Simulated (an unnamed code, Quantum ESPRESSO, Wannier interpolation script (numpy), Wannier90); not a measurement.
# W: Hall conductivities by two programs, part 2 of 2

Aim: run one cell of W through two programs and see how far the Hall conductivities agree.

unnamed code, and Quantum ESPRESSO with Wannier90; PBE, plane waves, spinors with spin–orbit coupling; Wannier interpolation.

So far. Step 4 (Sums over the zone): On the meshes from coarse to fine the spin Hall component z:xy at 300 K reads -810, -812 and -811 (hbar/e) S/cm. The last step changes it by under 1 %, so at the Fermi energy the sum has settled for this model. Step 5 (Self-consistent run, Quantum ESPRESSO): The run, held to time reversal, converged; its Fermi energy lies at 22.66 eV on this program's zero.

### Step 9. Interpolation on dense meshes

Level of this step: Wannier interpolation of PBE plane-wave DFT on spinors with spin-orbit coupling, PseudoDojo norm-conserving fully relativistic potentials; rigid bands, intrinsic parts (Wannier interpolation script (numpy)).

The same sums are made on Wannier90's model.

A script takes Wannier90's subspace and gauge as they are, with no iterations of its own, and reads the exact spin matrices. Pairs of states closer than 0.02 eV are damped in the spin and orbital sums (the key broadening serves the optics alone). Meshes are rounded to multiples of the Wannier mesh, and the results are averaged over the point group, which imposes its zeros and equalities. The key l_leaves_out drops the listed p shells from the orbital operator. 

The input, berry.in:

```
seed = w
model = wannier90
reduce_mesh = true
fermi_energy = 22.66284
temperature = 300
threads = 4
electrons = 6
meshes = 42 42 42  96 96 96  138 138 138
outer_window = 12.73 64.8
frozen_window = 12.73 25.66
l_leaves_out = 2  # p shells of the metals
broadening = 0.05
```

Run with:

```
python berry.py berry.in
```

The program printed:

```text
Wannier interpolation of Berry-phase quantities

 bands 38, functions 18, k-points 216 (6 6 6), neighbours 12
 states in the outer window: 30 to 36; frozen: 4 to 12
 subspace: Omega_I = 16.6948 A^2 [...]; least singular value of the projections 4.18e-02; [...]; share on the trial orbitals 0.9707
 total spread 28.5361 A^2
   n      centre (A)                     spread (A^2)
   1    0.0000    0.0000    0.0000     2.1018
   2    0.0000    0.0000    0.0000     2.1018
   3    0.0000    0.0000    0.0000     2.2661
   4    0.0000    0.0000    0.0000     2.2661
   5    0.0000    0.0000    0.0000     2.2662
   6    0.0000    0.0000    0.0000     2.2662
[...]
sums are averaged over 96 operations of the point group (48 with time reversal)
 Fermi level of the model for 6 electrons at 300 K: 22.5875 eV (-75 meV from the typed one)
 model ready after 8 s

 anomalous Hall conductivity at the Fermi level (S/cm)
   mesh            T = 0: yz          zx          xy    |  T: yz          zx          xy       seconds   points summed
   42   42   42          0.0         0.0         0.0  |         0.0         0.0         0.0      21.6     74088
   96   96   96          0.0         0.0         0.0  |         0.0         0.0         0.0       9.5     31320
  138  138  138          0.0         0.0         0.0  |         0.0         0.0         0.0      21.8     78624
 mesh 42 42 42: spin Hall z:xy x:yz y:zx    -809.3    -809.3    -809.3; orbital    4566.6    4566.6    4566.6; Nernst   0.000   0.000   0.000
 mesh 96 96 96: spin Hall z:xy x:yz y:zx    -810.6    -810.6    -810.6; orbital    4565.2    4565.2    4565.2; Nernst   0.000   0.000   0.000
 mesh 138 138 138: spin Hall z:xy x:yz y:zx    -810.2    -810.2    -810.2; orbital    4565.6    4565.6    4565.6; Nernst   0.000   0.000   0.000
 largest part removed by the averaging on the shifted mesh 42 42 42 (noise of model and mesh): ahc 0, shc 2, ohc 18

 at the Fermi level, T = 300 K: states below 6.000, density of states 0.374 /eV a cell
[...]
plasma energies xx yy zz (eV):    6.874    6.874    6.874
[...]
spin Hall conductivity ((hbar/e) S/cm); rows current, columns field
   x         0.0        0.0        0.0
             0.0        0.0     -810.2
             0.0      810.2        0.0
   y         0.0        0.0      810.2
             0.0        0.0        0.0
          -810.2        0.0        0.0
   z         0.0     -810.2        0.0
           810.2        0.0        0.0
             0.0        0.0        0.0
 orbital (atom-centred) Hall conductivity ((hbar/e) S/cm); rows current, columns field
   x         0.0        0.0        0.0
             0.0        0.0     4565.6
             0.0    -4565.6        0.0
   y         0.0        0.0    -4565.6
             0.0        0.0        0.0
          4565.6        0.0        0.0
   z         0.0     4565.6        0.0
         -4565.6        0.0        0.0
             0.0        0.0        0.0
[...]
done after 61 s
```

The job ended after 62 s (4 threads of Arm Neoverse N1, shared host; peak memory 0.33 GiB; 3.9 min of CPU time).

Counting electrons on the dense mesh moves the Fermi energy by -75 meV from the typed one; the mesh and smearing of the self-consistent run and the miss of the model all enter. All sums of the script use the moved value.

The model follows the run's bands within 1.5 eV of the Fermi energy to 16 meV r.m.s. and 61 meV at worst, inside the 50 and 400 meV that were set as limits.

On the meshes from coarse to fine the spin Hall component z:xy at 300 K reads -809, -811 and -810 (hbar/e) S/cm. The last step changes it by under 1 %, so at the Fermi energy the sum has settled for this model.

### Step 10. The two chains compared

Potentials: norm-conserving in the unnamed code, norm-conserving in Quantum ESPRESSO (the same PseudoDojo files). Cutoffs 810 and 857.2 eV, self-consistent meshes 9×9×9 and 9×9×9, smearing 0.05 and 0.05 eV.

| quantity | unnamed code | Quantum ESPRESSO |
| --- | --- | --- |
| spin Hall conductivity ((hbar/e) S/cm) | -811 | -810 |
| miss along the path near the Fermi energy, r.m.s. (eV) | 0.01188 | 0.0158 |

The runs together, line z:xy. Spin Hall conductivity, z:xy against shift of the Fermi energy, zero at the neutral filling; values in (hbar/e) S/cm:

```csv
shift of the Fermi energy (eV),unnamed code,Quantum ESPRESSO
-1.4,-708,-724
-1.2,-898,-909
-1.0,-1027,-1039
-0.8,-1085,-1098
-0.6,-1023,-1033
-0.4,-956,-963
-0.2,-884,-887
0.0,-811,-810
0.2,-738,-736
0.4,-622,-619
0.6,-519,-518
0.8,-443,-443
1.0,-388,-390
1.2,-346,-349
1.4,-310,-316
```

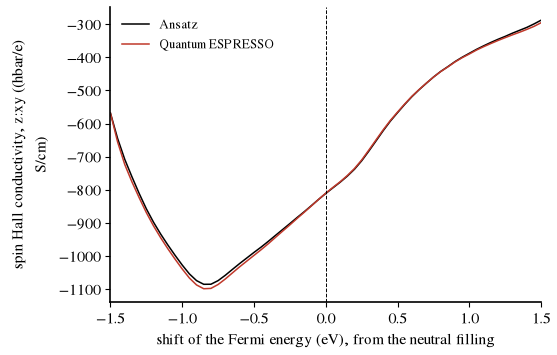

Spin Hall conductivity, z:xy, plotted against shift of the Fermi energy.

### Step 11. By hand

The volume an atom is 15.85 Å³, and its cube root, d = 2.51 Å, serves as a length scale. One conductance quantum over that length gives (e²/h)/d = 3.874×10⁻⁵ S / 2.51×10⁻⁸ cm = 1543 S/cm. The computed -810 (ħ/e) × S/cm is -0.52 of that. For a sample with a resistivity of 50 μΩ cm (σ = 2×10⁴ S/cm, a value assumed for the example) the spin Hall angle, θ = (2e/ħ) σ_s/σ, would be 2 × -810/20000 = -8.1 %; authors who leave out the factor 2 quote half of that.

### Step 12. Summary of results

```
spin Hall conductivity, unnamed          : -811 (hbar/e) S/cm
spin Hall conductivity, Quantum ESPRESSO : -810 (hbar/e) S/cm
```

In words: The spin Hall conductivities, -811 and -810, differ by 0.12 % of the larger. Along the transition series the intrinsic spin Hall conductivity tends to be negative up to about seven s and d electrons an atom and positive beyond, following the sign of L·S. This crystal has 6, and its sign follows the trend. Over the scan the two curves (z:xy) lie furthest apart at a shift of -1.40 eV (-708 against -724), which is 1.4 % of the larger curve's peak. Both models are summed by one script on like meshes, so this tests the states and the Wannier functions, not the sum. The spin operators differ too: projected for the unnamed code, exact for Quantum ESPRESSO. postw90, at 0 K, on coarse meshes and at the typed Fermi energy (+75 meV from the one used above), gives a spin Hall component z:xy of -737 on 42×42×42; sums at 0 K on such meshes scatter, so these are rough checks. The orbital Hall values in the logs, 4518 and 4566, use the same shells but different trial orbitals. Only the intrinsic part is computed; wherever there are carriers, scattering adds side-jump and skew parts of either sign.

[Logs and program files are shortened in this print: banners, set-up blocks, solver, clock and traceback lines can be left out without a mark of their own.]

[Logs are printed without paths, hosts, clocks, repeated set-up lines and the standing remarks that a program may print on its own settings, such as how far it seeks lower states.]

[Hosts, paths, dates, database ids (printed as entryN), source tags and the programs' standing remarks are cut or masked in the printed files.]

[Where a cell is said to come from a database of computed structures, the database is the Materials Project.]

[Lattice constants of own cells that a recipe calls measured were typed without a cited source.]

[This study's Quantum ESPRESSO runs used version 7.5.]
